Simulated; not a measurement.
# Run report: C, single-point calculation

System: C (P6/mmm, 2 atoms in the cell).
Method: DFT, PBE, plane waves, PAW, no spin polarisation.

The structure derives from a Materials Project entry.

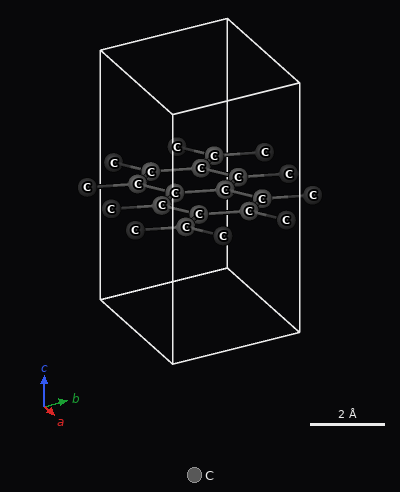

The structure (ball-and-stick view of the 3 × 2 repeat of the cell, with the vacuum cut short, seen slightly off an axis; neighbours outside the cell are drawn fainter). An atom can appear more than once, as a periodic image.

**Summary**

```tsv
quantity	value
outcome	converged
space group (tolerance 0.01 Å)	P6/mmm (191)
electrons treated	8
free energy	−501.8826 eV
Fermi energy	0.227 eV
gap on the k-point mesh	none (metallic)
pressure	1.03 GPa
largest force (length of the vector)	under 0.001 eV/Å
hardware	2 threads of Intel Xeon (Granite Rapids), 32 GiB of memory available, shared host
wall time	1.1 s (CPU time 2 s)
peak memory	0.39 GiB
```

**Notes**

Settings chosen away from the usual ones: accuracy set to high; hamiltonian.xc set to pbe (from pbesol); basis.ecutwfc removed.

**Input**
```yaml
crystal:
  lattice:
    - [2.4588140226, 0.0, 0.0]
    - [-1.2294070113, 2.1293954068, 0.0]
    - [0.0, 0.0, 8.5228814289]
  atoms:
    - { symbol: C, position: [0.3333333333, 0.6666666667, 0.0] }
    - { symbol: C, position: [0.6666666667, 0.3333333333, 0.0] }
kpoints:
  mp_grid: { grid: [18, 18, 6] }
hamiltonian:
  xc: pbe
scf:
  occupations: { method: gaussian, width: 0.1 }
output:
  forces: true
  eigenvalues: true
  stress: true
accuracy: high
```

Launched with:
```bash
dft run input.yaml --threads 2 --pin off --max-ram 5120MiB --backend cpu --events-out ev --progress --plain --runs-dir out
```

**What the program printed**
```
Engine: dft, x86_64-unknown-linux-gnu
Pseudopotentials: kind: paw
Pseudopotential: C, paw, valence charge 4, recommended cutoff 420 eV (normal), C.paw
Functional definition: PBE
  parameter kappa = 0.804
  parameter beta = 0.06672455060314922
  exchange = pbe_x(kappa = kappa, mu = beta*pi^2/3)
  correlation = pbe_c(beta = beta)
Crystal: 2 atoms, lattice volume = 44.624 Å³
Basis set: ecut = 420 eV, 839 PW (Γ), exchange–correlation on 40×40×144 points (8 copies of the dense FFT grid, shifted against one another)
Bands: 8, of which v1, the nominal top of the filled ones, is band 4 counted from 1 (3 counted from 0)
Symmetry: 24 space group operations
Space group: P6/mmm (ITA 191), of the structure as read, at distance tolerance 3.5e-5 Å
k-points: 148 of 1944
Non-local potential: C, projectors of the file, l = 0: 2, l = 1: 2, l = 2: 1
PAW form: soft (Blöchl's): semilocal exchange-correlation on the pseudo side does not see the compensation charge
PAW one-centre angular grid: C, 110 points (default); XC on 64 Gauss nodes
Initial density: superposition of atomic densities (neutral atoms: chi_scale 0, normalization atom), corrected by the library's trained network
Initial wavefunctions: pseudopotential atomic-orbital guess
Functional: x = pbe(κ = 0.804, μ = 0.2195149727645171), c = pbe(β = 0.06672455060314922)
SCF iter   1: F=—  HF=-501.883018 eV  |F-HF|=—  |Δ(HF+E_count)|=         —  Δρ=2.66e-3  dr2=2.81e-3  ethr=1.77e-3  ⟨swp⟩=6.0  Hψ=8940  notcnv=0
preconditioner: auto → LDOS  [metal: Δε(μ)=0.000 eV  Ē_g=16.874 eV  σ=0.100 eV  W_gap=0.00  n_scr=4 (ndim 8)  ℏωp=15.7 eV  f_vac=0.576  D(μ)=0.14/eV (n_scr^D=2)  β→1.0]
SCF iter   2: F=—  HF=-501.882732 eV  |F-HF|=—  |Δ(HF+E_count)|=   2.86e-4  Δρ=7.42e-4  dr2=2.78e-4  ethr=3.52e-5  ⟨swp⟩=2.2  Hψ=3407  notcnv=0
SCF iter   3: F=—  HF=-501.882604 eV  |F-HF|=—  |Δ(HF+E_count)|=   1.28e-4  Δρ=8.13e-5  dr2=1.82e-6  ethr=3.47e-6  ⟨swp⟩=2.1  Hψ=2166  notcnv=0
SCF iter   4: F=—  HF=-501.882621 eV  |F-HF|=—  |Δ(HF+E_count)|=   1.75e-5  Δρ=6.71e-6  dr2=6.51e-9  ethr=2.27e-8  ⟨swp⟩=2.3  Hψ=2204  notcnv=0
iter 5 did not close the SCF: its close was put off for the readings that it lacked (scf_convergence_deferred on its scf_iter line)
SCF iter   5: F=-501.882621 eV  HF=-501.882621 eV  |F-HF|=2.34e-11  |Δ(HF+E_count)|=   4.18e-8  Δρ=6.15e-7  dr2=7.05e-11  ethr=8.14e-11  ⟨swp⟩=2.4  Hψ=1909  notcnv=0
SCF iter   6: F=-501.882621 eV  HF=-501.882621 eV  |F-HF|=1.14e-13  |Δ(HF+E_count)|=  5.11e-11  Δρ=2.72e-8  dr2=1.63e-13  ethr=1.00e-12  ⟨swp⟩=2.2  Hψ=5406  notcnv=0
SCF 1 converged in 6 iterations: F = -501.882621 eV  dr2 = 1.63e-13
  Residual-converged pass: ⟨swp⟩=4.7  Hψ=3687  notcnv=0  max |occ|·‖R‖ = 7.0e-9 eV (tolerance 1.0e-8 eV)  dr2=1.60e-13  dr2_onsite=1.85e-16  max |Δocc| = 2.7e-12
  greatest PAW one-centre occupation: 0.674 electrons in one spin orbital (limit 2), on the C atom at site 1 (counted from 0), in its partial waves of l = 0
```

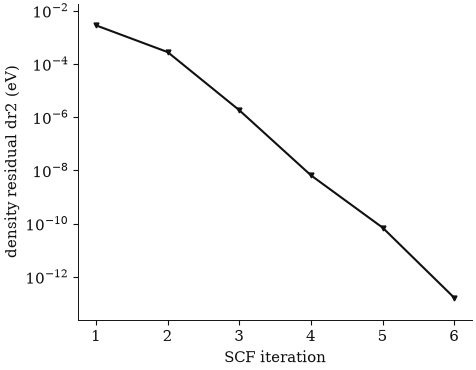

Convergence of the self-consistent field: density residual dr2 against the SCF iteration. The residual falls at every step.

```
SCF converged after 6 iterations
Free energy (F): -501.882621 eV
Harris-Foulkes:  -501.882621 eV  (|F-HF|=1.14e-13)
Internal energy: -501.881925 eV  (E = F + TS)
E sigma→0 (E₀):  -501.882273 eV
Entropy (-TS):   -0.000697 eV (-0.348 meV/atom)
Fermi energy:    0.227104 eV
--- Per-component energies (eV) ---
  E_band       = -71.649794
  E_kinetic    = 182.157472
  E_local      = -1204.310604  (includes V_loc(G=0)·N_el)
  E_nonlocal   = 54.705942
  E_hartree    = 514.191556
  E_xc         = -96.062123
  E_vxc        = -118.924948  (∫ρ·V_xc dr)
  E_paw        = -198.731897  (= ΣΔE_a)
  E_vpaw       = -13.660789  (= ΣTr[D̂ρ^β])
  E_aug_tail   = 0.000015  (compensation charges beyond the density's cutoff)
  E_ewald      = 246.167715
  E_smearing   = -0.000697  (= −TS)
  E_closure    = 0.000000  (closes the sum)
  Σ components = -501.882621   (vs F -501.882621, Δ=0.00e0)
--- Forces (eV/Å), atoms counted from 1 ---
  atom   1  C     -0.00000000     0.00000000    -0.00000000
  atom   2  C      0.00000000    -0.00000000     0.00000000
  max |Σ_I F_I| component: 1.11e-16 eV/Å
--- Stress (GPa, compression-positive) ---
        1.542625      -0.000000      -0.000000
       -0.000000       1.542625       0.000000
       -0.000000       0.000000      -0.000834
  P = ⅓ Tr σ = 1.0281 GPa (10.281 kbar)
--- Band table (eV; the first three rows and the last of 148) ---
  k-point 0: bands = ["-19.3662", "-7.4530", "-2.8180", "-2.8180", "3.1864", "5.5042", "7.1962", "8.6090"]
  k-point 1: bands = ["-19.3662", "-7.4531", "-2.8180", "-2.8180", "3.2730", "5.1281", "7.6852", "8.6091"]
  k-point 2: bands = ["-19.3661", "-7.4533", "-2.8180", "-2.8180", "3.5297", "4.5038", "8.5961", "8.6097"]
  k-point 147: bands = ["-12.4047", "-12.4047", "-10.4064", "0.2270", "0.2270", "10.8366", "13.2444", "13.2444"]
```

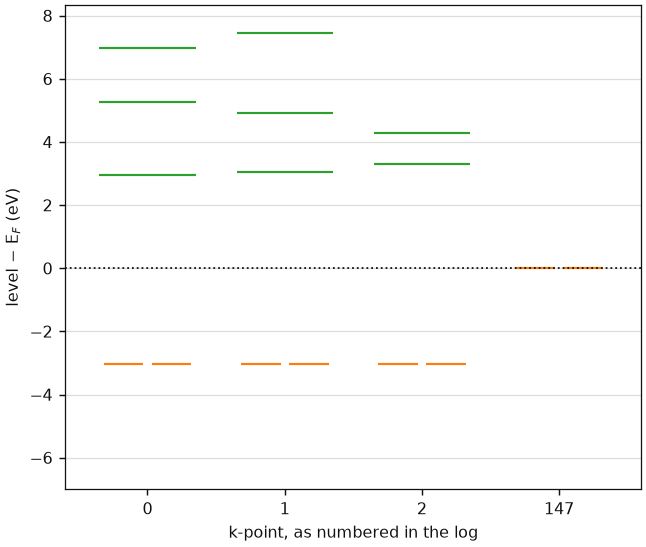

Kohn–Sham levels near the Fermi level (dotted) at the few k-points that the log prints; levels within 0.02 eV of each other stand side by side. The system is metallic on the full mesh.
